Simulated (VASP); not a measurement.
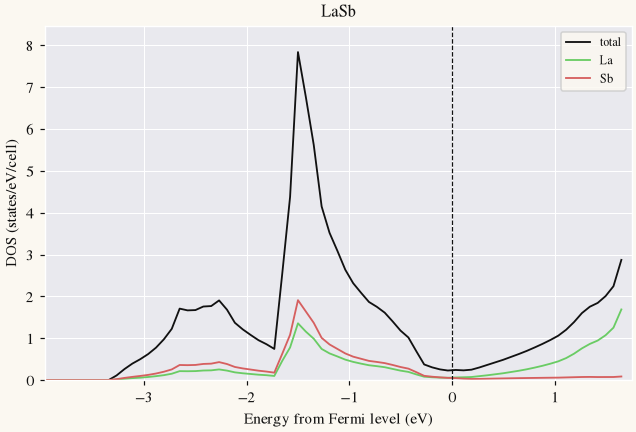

Density of states. Energies are counted from the Fermi level. The partial curves are projected inside the PAW spheres; the rest of the total lies in parts that aren't drawn and between the spheres.

Calculation on rocksalt LaSb, space group Fm-3m (No. 225), 2 atoms in the primitive cell; cubic a = 6.452 Å.

Level of theory: PBEsol, VASP PAW PBE potentials, release 64 (La, Sb), no spin polarisation, no spin-orbit coupling, 10×10×10 k mesh in the self-consistent step, 520 eV cutoff, Methfessel-Paxton smearing of 0.1 eV; code VASP 6.6.1.

Metal or insulator, and how many states lie at the Fermi level?

Answer. It is a metal. The density of states at the Fermi level is about 0.25 per eV and cell (mean within 0.25 eV), or 0.13 per atom.

What carries the states at the Fermi level?

Answer. By projected weight, the states within 0.3 eV of the Fermi level are La (56 %) and Sb (44 %).

The density of states was taken on a 15×15×15 mesh with the tetrahedron method. The PAW data sets were made with another functional. Spin-orbit coupling is left out, which matters for La and Sb. The cell was derived from a database entry in an earlier step, so it needn't be the measured one.

Run time: the VASP run behind this (2 atoms in its input) took 1.7 min (wall time) on 4 MPI ranks of Intel Xeon 6975P-C (Granite Rapids). The command was `mpirun -np 4 vasp_std > vasp.out`. The host was shared, so the time is rough.
